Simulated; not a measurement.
# Electron bands of La₂O₃, by element

La₂O₃ in the trigonal space group P3̄m1, with a = 3.931 Å and c = 6.112 Å. A PBEsol calculation by the program (a plane-wave cutoff of 420 eV and 6 × 6 × 4 k-points). The size of the dots shows how much of each state lies on each element, as shares of the weight projected on atoms.

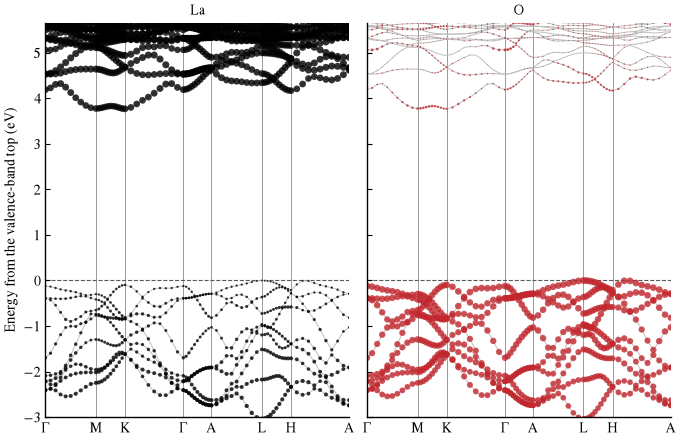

At the valence-band top, at L, 93 % of the weight lies on O and 7 % on La. At the conduction-band bottom, at K, 91 % of the weight lies on La and 9 % on O. On the lines shown, the highest filled state is at L, the lowest empty one at K. That makes an indirect gap of 3.77 eV. Vertical transitions start at 3.87 eV, at K. Another maximum, between H and A (about 20 % of the way from H), lies only 8 meV lower. Another minimum, at M, lies only 7 meV higher. PBEsol as a rule gives too small a gap, so the measured one is probably larger.

Cost of the run (SCF, bands and DOS, PBEsol, La2O3, 5 atoms, k-mesh 6×6×4, cutoff 420 eV, dense mesh 12×12×8): 11 s of wall time on 4 threads of Arm Neoverse N1, shared host.
